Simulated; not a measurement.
**SnO2: band edges, effective masses and transport**

How do electrons and holes move in SnO2? Find the band edges, their curvature and the transport coefficients against doping.

Main program and level: unnamed code; DFT PBEsol, scalar-relativistic, plane waves, PAW; PAW set soft_1.

## 1. The starting structure

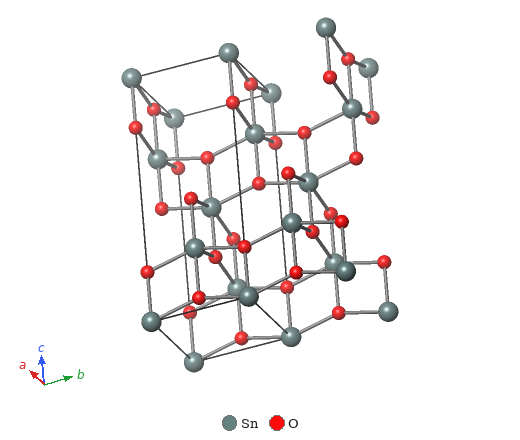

The starting structure, seen from a free direction (tin teal, oxygen red). 1×2×1 cells are drawn. This picture shows the conventional cell, with its axes. Some periodic images of atoms are drawn too.

Structure file:

```cif
data_structure
_symmetry_space_group_name_H-M 'I4_1/amd:1'
_symmetry_Int_Tables_number 141
_cell_length_a 4.0001
_cell_length_b 4.0001
_cell_length_c 10.2474
_cell_angle_alpha 90.000
_cell_angle_beta 90.000
_cell_angle_gamma 90.000
_cell_volume 163.97
loop_
_atom_site_label
_atom_site_type_symbol
_atom_site_symmetry_multiplicity
_atom_site_Wyckoff_symbol
_atom_site_fract_x
_atom_site_fract_y
_atom_site_fract_z
_atom_site_occupancy
Sn1 Sn 4 a 0.00000 0.50000 0.25000 1
O1 O 8 e 0.50000 0.50000 0.29652 1
```

## 2. A first look on a coarse mesh

A coarse mesh with broad smearing shows cheaply whether there is a gap and how far the cell is from rest. The later settings follow from it.

input.yaml reads:

```yaml
crystal:
  lattice:
    - [-2.0000686112, 2.0000686112, 5.1236788559]
    - [2.0000686112, -2.0000686112, 5.1236788559]
    - [2.0000686112, 2.0000686112, -5.1236788559]
  atoms:
    - { symbol: Sn, position: [0.75, 0.25, 0.5] }
    - { symbol: Sn, position: [0.0, 0.0, 0.0] }
    - { symbol: O, position: [0.79652259, 0.79652259, 0.0] }
    - { symbol: O, position: [0.95347741, 0.45347741, 0.5] }
    - { symbol: O, position: [0.20347741, 0.20347741, 0.0] }
    - { symbol: O, position: [0.54652259, 0.04652259, 0.5] }
kpoints:
  mp_grid: { grid: [6, 6, 6] }
hamiltonian:
  xc: pbesol
  pseudopotentials: { kind: paw, paw: { folder: soft_1 }, xc_functional: pbe }
scf:
  occupations: { method: gaussian, width: 0.1 }
output:
  forces: true
  stress: true
  eigenvalues: true
basis:
  ecutwfc: 600.0
```

The run is started by

```sh
$ dft run input.yaml --threads 4 --pin off --max-ram 16384MiB --backend cpu --events-out ev --progress --plain --runs-dir out
```

Numbers of over 12 decimals in the logs are rounded to 6 here.

The log of the run:

```text
basis.fft_grid_basis auto: the FFT boxes are laid along the combinations [[1, 0, 1], [0, 1, 1], [0, 0, 1]] of the cell's own vectors, 4.000, 4.000 and 5.853 Å long. The dense box has 32×32×48 points. Along the cell's own vectors, as sized, it would have 48×48×48, 2.25 times as many. Of the 16 symmetry operations that the crystal satisfies within crystal.symmetry.tolerance (time reversal apart; of a slab, those that k [...]
Engine: dft, aarch64-unknown-linux-gnu
Pseudopotentials: kind: paw
Pseudopotential: Sn, paw, valence charge 14, recommended cutoff 420 eV (normal), soft_1/Sn.paw
Pseudopotential: O, paw, valence charge 6, recommended cutoff 420 eV (normal), soft_1/O.paw
Functional definition: PBEsol
  exchange = pbesol_x
  correlation = pbesol_c
Crystal: 6 atoms, lattice volume = 81.984 Å³
Basis set: ecut = 600 eV, 2717 PW (Γ), FFT grids on a1+a3, a2+a3, a3, exchange–correlation on 64×64×96 points (8 copies of the dense FFT grid, shifted against one another)
Bands: 32, of which v1, the nominal top of the filled ones, is band 26 counted from 1 (25 counted from 0)
Symmetry: 16 space group operations
Space group: I41/amd (ITA 141), of the structure as read, at distance tolerance 4.3e-5 Å
k-points: 30 of 216
Non-local potential: Sn, projectors of the file, l = 0: 2, l = 1: 2, l = 2: 2, l = 3: 1
Non-local potential: O, projectors of the file, l = 0: 2, l = 1: 2, l = 2: 1
PAW form: soft (Blöchl's): semilocal exchange-correlation on the pseudo side does not see the compensation charge
PAW frozen core: Sn, regenerated for the run's functional, and the local potential with it (the file was generated under x = pbe(κ = 0.804, μ = 0.219515), c = pbe(β = 0.066725))
PAW frozen core: O, regenerated for the run's functional, and the local potential with it (the file was generated under x = pbe(κ = 0.804, μ = 0.219515), c = pbe(β = 0.066725))
PAW one-centre angular grid: Sn, 590 points (default); XC on 64 Gauss nodes
PAW one-centre angular grid: O, 110 points (default); XC on 64 Gauss nodes
Initial density: superposition of atomic densities (chi_scale 0.1, normalization cell, long waves kept (reshape's long-wave potential 0.01 eV rms))
Initial wavefunctions: pseudopotential atomic-orbital guess
Functional: x = pbesol(κ = 0.804, μ = 0.123457), c = pbesol(β = 0.046)
SCF iter   1: F=—  HF=-14143.449609 eV  |F-HF|=—  |Δ(HF+E_count)|=         —  Δρ=6.58e-2  dr2=2.82e0  ethr=3.10e-3  ⟨swp⟩=5.8  Hψ=4545  notcnv=0  defer=1
preconditioner: auto → Resta (q_TF=auto, 2.529 Å⁻¹)  ε∞=3.3  [insulator: Δε(μ)=1.912 eV  Ē_g=19.626 eV  σ=0.100 eV  W_gap=1.00  n_scr=24 (ndim 8)  ℏωp=29.6 eV  f_vac=0.054  D(μ)=0.00/eV (n_scr^D=0)  ε∞_Penn≈3.3]
SCF iter   2: F=—  HF=-14142.876693 eV  |F-HF|=—  |Δ(HF+E_count)|=   5.73e-1  Δρ=3.28e-2  dr2=4.93e-1  ethr=3.10e-3  ⟨swp⟩=3.0  Hψ=2103  notcnv=0  defer=57
SCF iter   3: F=—  HF=-14142.809122 eV  |F-HF|=—  |Δ(HF+E_count)|=   6.76e-2  Δρ=1.03e-2  dr2=9.46e-2  ethr=9.49e-4  ⟨swp⟩=3.0  Hψ=1761  notcnv=0  defer=27
automatic band count: iteration 3 solves 31 bands in place of 32: the levels show a gap, and the empty bands left out lie too high to hold charge; the band table lists the bands solved (type scf.n_extra_bands for more)
SCF iter   4: F=—  HF=-14142.801343 eV  |F-HF|=—  |Δ(HF+E_count)|=   7.78e-3  Δρ=2.18e-3  dr2=4.20e-3  ethr=1.82e-4  ⟨swp⟩=2.0  Hψ=1267  notcnv=0  defer=27
SCF iter   5: F=—  HF=-14142.805036 eV  |F-HF|=—  |Δ(HF+E_count)|=   3.69e-3  Δρ=7.93e-4  dr2=5.63e-4  ethr=8.08e-6  ⟨swp⟩=2.4  Hψ=1293  notcnv=0  defer=27
SCF iter   6: F=—  HF=-14142.805904 eV  |F-HF|=—  |Δ(HF+E_count)|=   8.68e-4  Δρ=1.59e-4  dr2=1.60e-5  ethr=1.08e-6  ⟨swp⟩=2.0  Hψ=1365  notcnv=0  defer=27
SCF iter   7: F=—  HF=-14142.805935 eV  |F-HF|=—  |Δ(HF+E_count)|=   3.10e-5  Δρ=2.28e-5  dr2=3.66e-7  ethr=3.09e-8  ⟨swp⟩=2.0  Hψ=1410  notcnv=0  defer=27
SCF iter   8: F=-14142.805936 eV  HF=-14142.805936 eV  |F-HF|=1.83e-8  |Δ(HF+E_count)|=   8.45e-7  Δρ=3.93e-6  dr2=1.19e-8  ethr=1.92e-10  ⟨swp⟩=11.5  Hψ=4849  notcnv=0
SCF 1 converged in 8 iterations: F = -14142.805936 eV  dr2 = 1.19e-8
  greatest PAW one-centre occupation: 0.996 electrons in one spin orbital (limit 2), on the Sn atom at site 1 (counted from 0), in its partial waves of l = 2
SCF converged after 8 iterations
Free energy (F): -14142.805936 eV
Harris-Foulkes:  -14142.805936 eV  (|F-HF|=1.83e-8)
Internal energy: -14142.805936 eV  (E = F + TS)
E sigma→0 (E₀):  -14142.805936 eV
Fermi energy:    7.690140 eV
--- Per-component energies (eV) ---
  E_band       = -224.194738
  E_kinetic    = 1014.757822
  E_local      = -3865.668850  (includes V_loc(G=0)·N_el)
  E_nonlocal   = 506.386189
  E_hartree    = 1737.353377
  E_xc         = -529.735369
  E_vxc        = -521.279630  (∫ρ·V_xc dr)
  E_paw        = -9229.380653  (= ΣΔE_a)
  E_vpaw       = -833.098887  (= ΣTr[D̂ρ^β])
  E_aug_tail   = 0.000885  (compensation charges beyond the density's cutoff)
  E_ewald      = -3777.230168
  E_core_change = 0.710831  (= ΣΔE_core)
  E_smearing   = -0.000000  (= −TS)
  E_closure    = 0.000000  (closes the sum)
  Σ components = -14142.805936   (vs F -14142.805936, Δ=0.00e0)
--- Forces (eV/Å), atoms counted from 1 ---
  atom   1  Sn     0.00000000    -0.00000000     0.00000000
  atom   2  Sn     0.00000000     0.00000000     0.00000000
  atom   3  O      0.00000000    -0.00000000     0.08519043
  atom   4  O      0.00000000     0.00000000    -0.08519043
  atom   5  O      0.00000000    -0.00000000    -0.08519043
  atom   6  O      0.00000000    -0.00000000     0.08519043
  max |Σ_I F_I| component: 7.91e-18 eV/Å
--- Stress (GPa, compression-positive) ---
        0.967949       0.000000       0.000000
        0.000000       0.967949      -0.000000
        0.000000       0.000000      -0.214269
  P = ⅓ Tr σ = 0.5739 GPa (5.739 kbar)
--- Band table (eV; the first three rows and the last of 30) ---
  k-point 0: bands = [... 22 lower, 6.2427, 6.2427, 6.5249, 6.5249, 8.4701, 12.4058, 16.1539, 16.6014, ... 1 higher]
  k-point 1: bands = [... 22 lower, 5.8310, 6.1358, 6.3122, 6.6610, 9.9866, 12.6247, 16.4936, 16.5612, ... 1 higher]
  k-point 2: bands = [... 22 lower, 6.1885, 6.2081, 6.4309, 6.8695, 12.3105, 13.4631, 15.0858, 15.4165, ... 1 higher]
  k-point 29: bands = [... 22 lower, 5.8911, 5.8911, 6.6272, 6.6272, 11.1067, 11.1067, 14.4798, 14.4798, ... 1 higher]
```

Wall time 2.7 s (4 threads of Arm Neoverse V1, shared host); peak memory 0.45 GiB; 9.5 s of CPU time.

Reading the cycles: dr2 is the Hartree energy of the density residual (eV), the measure of convergence; HF is the Harris–Foulkes estimate of the energy, which meets the free energy F at convergence.

This step gave:

| Item | Value |
| --- | --- |
| free energy | -14142.8059 eV |
| pressure | 0.5739 GPa |
| energy per atom | -2357.1343 eV |
| volume per atom | 13.66 Å³/atom |
| VBM k | 0.1667, 0.1667, 0.3333 |
| CBM k | 0, 0, 0 |
| gap on the ground-state mesh | 1.573 eV |
| direct gap on the ground-state mesh | 1.945 eV |

Force by atom:

```
atom  x (eV/Å)  y (eV/Å)  z (eV/Å)    size
 Sn1    0.0000    0.0000    0.0000  0.0000
 Sn2    0.0000    0.0000    0.0000  0.0000
  O3    0.0000    0.0000    0.0852  0.0852
  O4    0.0000    0.0000   -0.0852  0.0852
  O5    0.0000    0.0000   -0.0852  0.0852
  O6    0.0000    0.0000    0.0852  0.0852
```

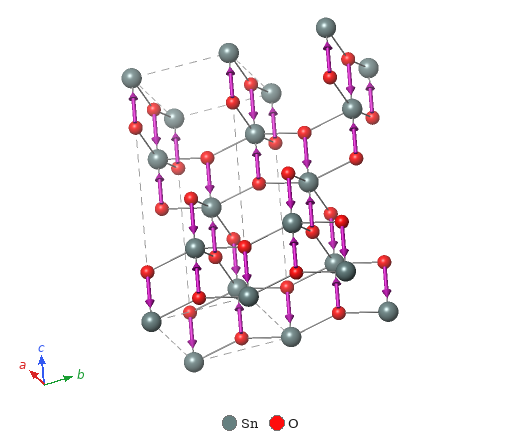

Force as arrows, the longest 0.0852 eV/Å. 1×2×1 conventional cells are drawn. Some periodic images of atoms are drawn too.

The cell starts near rest (0.6 GPa), and the mesh shows a gap of 1.57 eV.

## 3. Relaxation

Gaps and masses hang on the geometry, which is therefore relaxed at this level first.

input.yaml: that of step 2 with these lines changed.

```diff
@@ -13,3 +13,3 @@
 kpoints:
-  mp_grid: { grid: [6, 6, 6] }
+  mp_grid: { grid: [8, 8, 8] }
 hamiltonian:
@@ -18,3 +18,3 @@
 scf:
-  occupations: { method: gaussian, width: 0.1 }
+  occupations: { method: gaussian, width: 0.02 }
 output:
@@ -23,3 +23,12 @@
   eigenvalues: true
+  write_density: true
+  write_potential: true
+  elf: true
+  volumetric_format: npy
 basis:
   ecutwfc: 600.0
+relax:
+  adjacent_minimum: "off"
+  f_tol: 0.005
+  max_steps: 80
+  cell: { stress_tol: 0.05 }
```

The log of the run:

```text
[...]
Crystal: 6 atoms, lattice volume = 81.984 Å³
Basis set: ecut = 600 eV, 2717 PW (Γ), exchange–correlation on 96×96×96 points (8 copies of the dense FFT grid, shifted against one another)
Bands: 32, of which v1, the nominal top of the filled ones, is band 26 counted from 1 (25 counted from 0)
Symmetry: 16 space group operations
[...]
k-points: 59 of 512
[...]
SCF iter   1: F=—  HF=-14143.449102 eV  |F-HF|=—  |Δ(HF+E_count)|=         —  Δρ=6.59e-2  dr2=2.83e0  ethr=3.10e-3  ⟨swp⟩=6.3  Hψ=8633  notcnv=0
[...]
SCF iter   8: F=-14142.805994 eV  HF=-14142.805994 eV  |F-HF|=1.87e-8  |Δ(HF+E_count)|=   9.04e-7  Δρ=4.30e-6  dr2=1.34e-8  ethr=1.92e-10  ⟨swp⟩=16.8  Hψ=16964  notcnv=0
SCF 1 converged in 8 iterations: F = -14142.805994 eV  dr2 = 1.34e-8
[...]
relax step   1: F+E_penalty+E_count = -14142.80599411 eV  Δ(F+E_penalty+E_count) = +0.000e0 eV  max|allowed force component| = 8.514e-2 eV/Å  Δτ_max = 0.0000 Å  P = +0.575 GPa  Ω = 81.984 Å³  (8 SCF iters, dr2 threshold 1.00e-7 eV, accepted)
Crystal: 6 atoms, lattice volume = 82.336 Å³
Basis set: ecut = 600 eV, 2741 PW (Γ), exchange–correlation on 96×96×96 points (8 copies of the dense FFT grid, shifted against one another)
[...]
iter 1 solved again at ethr=7.89e-7 eV; its pass at ethr=3.10e-3 eV (dr2=4.10e-4 eV) is discarded
[...]
SCF iter   4: F=-14142.807849 eV  HF=-14142.807849 eV  |F-HF|=3.65e-7  |Δ(HF+E_count)|=   8.00e-7  Δρ=2.36e-5  dr2=3.36e-7  ethr=1.15e-9  ⟨swp⟩=10.4  Hψ=15903  notcnv=0
SCF 2 converged in 4 iterations: F = -14142.807849 eV  dr2 = 3.36e-7
relax step   2: F+E_penalty+E_count = -14142.80784927 eV  Δ(F+E_penalty+E_count) = -1.855e-3 eV  max|allowed force component| = 3.229e-2 eV/Å  Δτ_max = 0.0058 Å  P = +0.084 GPa  Ω = 82.336 Å³  energy of the carried Pulay correction = -3.287e-5 eV  (4 SCF iters, dr2 threshold 6.00e-7 eV, accepted)
Crystal: 6 atoms, lattice volume = 82.414 Å³
Basis set: ecut = 600 eV, 2737 PW (Γ), exchange–correlation on 96×96×96 points (8 copies of the dense FFT grid, shifted against one another)
[...]
SCF iter   4: F=-14142.808216 eV  HF=-14142.808216 eV  |F-HF|=4.47e-8  |Δ(HF+E_count)|=   9.37e-8  Δρ=6.55e-6  dr2=3.33e-8  ethr=6.70e-10  ⟨swp⟩=11.4  Hψ=15013  notcnv=0
SCF 3 converged in 4 iterations: F = -14142.808216 eV  dr2 = 3.33e-8
relax step   3: F+E_penalty+E_count = -14142.80821566 eV  Δ(F+E_penalty+E_count) = -3.664e-4 eV  max|allowed force component| = 4.466e-4 eV/Å  Δτ_max = 0.0012 Å  P = +0.020 GPa  Ω = 82.414 Å³  energy of the carried Pulay correction = -4.016e-5 eV  (4 SCF iters, dr2 threshold 3.48e-7 eV, accepted)
[...]
relax step   4: F+E_penalty+E_count = -14142.80816463 eV  Δ(F+E_penalty+E_count) = +5.103e-5 eV  max|allowed force component| = 2.039e-2 eV/Å  Δτ_max = 0.0033 Å  P = -0.214 GPa  Ω = 82.487 Å³  energy of the carried Pulay correction = -4.701e-5 eV  (5 SCF iters, dr2 threshold 3.42e-8 eV, rejected (line search))
[...]
relax step   5: F+E_penalty+E_count = -14142.80827443 eV  Δ(F+E_penalty+E_count) = -5.877e-5 eV  max|allowed force component| = 1.833e-3 eV/Å  Δτ_max = 0.0008 Å  P = +0.010 GPa  Ω = 82.416 Å³  energy of the carried Pulay correction = -4.034e-5 eV  (7 SCF iters, accepted)
[...]
SCF iter   4: F=-14142.808314 eV  HF=-14142.808314 eV  |F-HF|=1.46e-11  |Δ(HF+E_count)|=   1.76e-9  Δρ=1.18e-7  dr2=6.50e-12  ethr=1.00e-12  ⟨swp⟩=7.6  Hψ=10170  notcnv=0
SCF 6 converged in 4 iterations: F = -14142.808314 eV  dr2 = 6.50e-12
relax step   6: F+E_penalty+E_count = -14142.80831402 eV  Δ(F+E_penalty+E_count) = -3.959e-5 eV  max|allowed force component| = 1.831e-3 eV/Å  Δτ_max = 0.0000 Å  P = +0.010 GPa  Ω = 82.416 Å³  stress off target by 2.85e-2 GPa  SCF on the basis re-selected at this cell (its energy is not comparable with the rows above)  (4 SCF iters)
basis re-selected at this cell: Δ(F+E_penalty+E_count) = -3.959e-5 eV, ΔP = +0.000 GPa vs the last step (what re-selecting the basis moved, of the pressure what is left beyond the Pulay correction that the steps carried, after the strain that the cell walked since its last selection, with what the two solves' SCF thresholds leave and, on support functions, any second-order correction that the steps lacked; it is no m [...]
SCF converged after 4 iterations
Free energy (F): -14142.808314 eV
[...]
Internal energy: -14142.808314 eV  (E = F + TS)
E sigma→0 (E₀):  -14142.808314 eV
Fermi energy:    7.601246 eV
[...]
--- Forces (eV/Å), atoms counted from 1 ---
  atom   1  Sn     0.00000000    -0.00000000    -0.00000000
  atom   2  Sn    -0.00000000    -0.00000000     0.00000000
  atom   3  O     -0.00000000     0.00000000    -0.00183135
  atom   4  O      0.00000000     0.00000000     0.00183135
  atom   5  O     -0.00000000    -0.00000000     0.00183135
  atom   6  O      0.00000000    -0.00000000    -0.00183135
  max |Σ_I F_I| component: 9.54e-18 eV/Å
--- Stress (GPa, compression-positive) ---
        0.028529      -0.000000       0.000000
       -0.000000       0.028529       0.000000
        0.000000      -0.000000      -0.026692
  P = ⅓ Tr σ = 0.0101 GPa (0.101 kbar)
--- Band table (eV; the first three rows and the last of 59) ---
  k-point 0: bands = [... 22 lower, 6.1760, 6.1760, 6.4608, 6.4608, 8.3736, 12.3462, 16.0698, 16.5629, ... 2 higher]
  k-point 1: bands = [... 22 lower, 5.7157, 6.2157, 6.2357, 6.5416, 9.3430, 12.4528, 16.3372, 16.5098, ... 2 higher]
  k-point 2: bands = [... 22 lower, 5.6892, 6.0150, 6.3062, 6.7038, 11.0395, 12.8625, 15.8302, 16.0609, ... 2 higher]
  k-point 58: bands = [... 22 lower, 5.8146, 5.8146, 6.5620, 6.5620, 11.0350, 11.0350, 14.3968, 14.3968, ... 2 higher]
--- Relaxed structure (5 steps of the walk, 4 accepted, 1 SCFs on fresh bases) ---
  F+E_penalty+E_count = -14142.80831402 eV   max|allowed force component| = 1.831e-3 eV/Å   (the final SCF, on the basis selected at the relaxed cell)
  cell:  # Å, volume = 82.4159 Å³
    - [-2.005164, 2.005164, 5.124496]
    - [2.005164, -2.005164, 5.124496]
    - [2.005164, 2.005164, -5.124496]
  atoms:
    - { symbol: Sn, position: [0.750000, 0.250000, 0.500000] }
    - { symbol: Sn, position: [0, 0, 0] }
    - { symbol: O, position: [0.797131, 0.797131, 0] }
    - { symbol: O, position: [0.952869, 0.452869, 0.500000] }
    - { symbol: O, position: [0.202869, 0.202869, 0] }
    - { symbol: O, position: [0.547131, 0.047131, 0.500000] }
```

The job ended after 28 s (4 threads; peak memory 0.6 GiB; 1.8 min of CPU time).

Step by step:

```
step  energy less that of the first step (eV)  largest force component (eV/Å)  pressure (GPa)  volume (Å³)
   1                                   0.0000                          0.0851            0.58        81.98
   2                                  -0.0019                          0.0323            0.08        82.34
   3                                  -0.0022                          0.0004            0.02        82.41
   4                                  -0.0022                          0.0204           -0.21        82.49
   5                                  -0.0023                          0.0018            0.01        82.42
  6*                                  -0.0023                          0.0018            0.01        82.42
```

Relaxation steps marked * repeat the geometry before them on a plane-wave basis chosen anew for their cell, so energy and pressure can jump there. Relaxation step 4 was tried and not accepted.

Forces are held to the 16 operations that the run works with; a distortion that breaks them can't arise in this run.

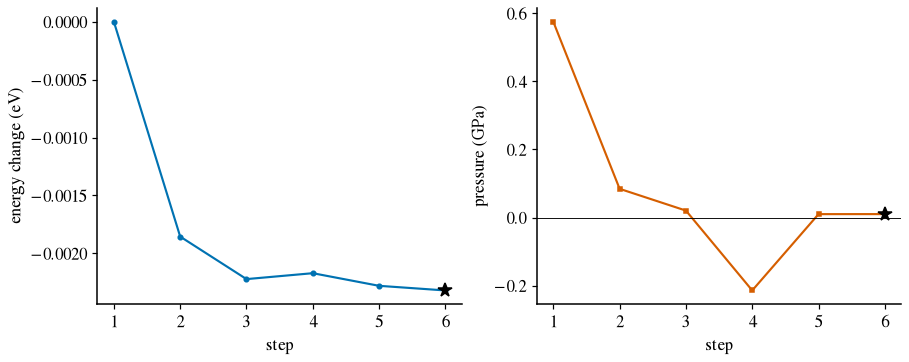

Energy and pressure along the relaxation. Stars mark steps on a basis chosen anew.

```
conventional cell, symmetrised  before   after  change
                         a (Å)   4.000   4.010  +0.3 %
                         b (Å)   4.000   4.010  +0.3 %
                         c (Å)  10.247  10.249  +0.0 %
              volume (Å³/atom)   13.66   13.74  +0.5 %
```

Numbers from this step:

```
free energy                         : -14142.8083 eV
pressure                            : 0.01012 GPa
energy per atom                     : -2357.1347 eV
volume per atom                     : 13.74 Å³/atom
VBM k                               : 0.25, 0.25, 0.25
gap on the ground-state mesh        : 1.545 eV
direct gap on the ground-state mesh : 1.913 eV
```

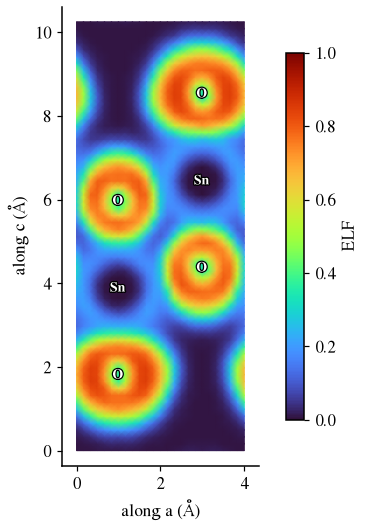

ELF in the ac plane of the conventional cell at fractional y = 0.000, with atoms of Sn and O within 0.2 Å of it. It is the smooth field of the valence electrons, not physical close to the nuclei. The map starts off the cell's origin, so that atoms lie inside it.

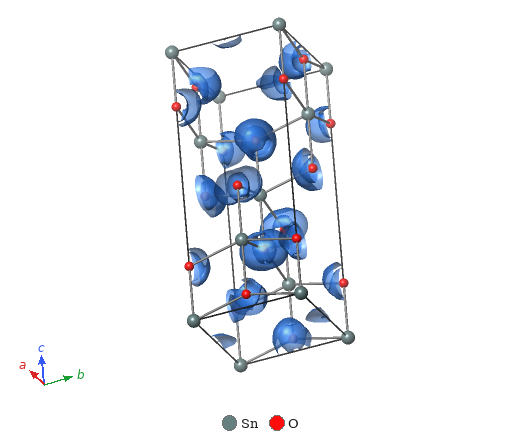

Surface of ELF = 0.77.

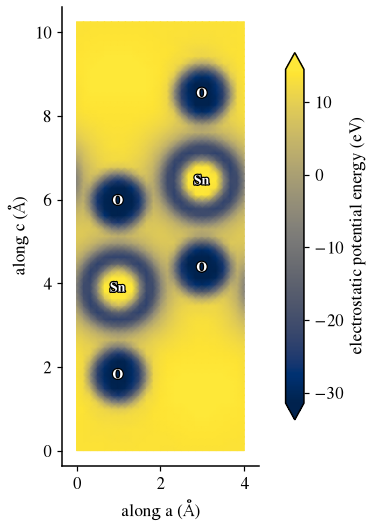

Electrostatic potential energy in the ac plane of the conventional cell at fractional y = 0.000, with atoms of Sn and O within 0.2 Å of it. With pseudopotentials it is smooth inside the atoms' cores, unlike the true potential. The map starts off the cell's origin, so that atoms lie inside it.

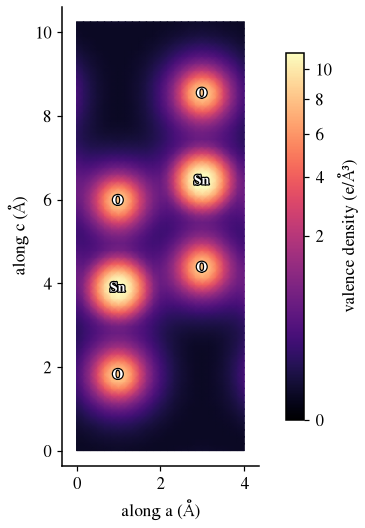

Valence density in the ac plane of the conventional cell at fractional y = 0.000, with atoms of Sn and O within 0.2 Å of it. It is the smooth field of the valence electrons, not physical close to the nuclei. The map starts off the cell's origin, so that atoms lie inside it. The colour scale is stretched toward low values.

(Part 1 of 3 ends here.)

[Launcher and loader lines and one remark on files are left out of these logs.]

[Logs are printed without paths, hosts, clocks, repeated set-up lines and the standing remarks that a program may print on its own settings, such as how far it seeks lower states.]

[Hosts, paths, dates, database ids (printed as entryN), source tags and the programs' standing remarks are cut or masked in the printed files.]
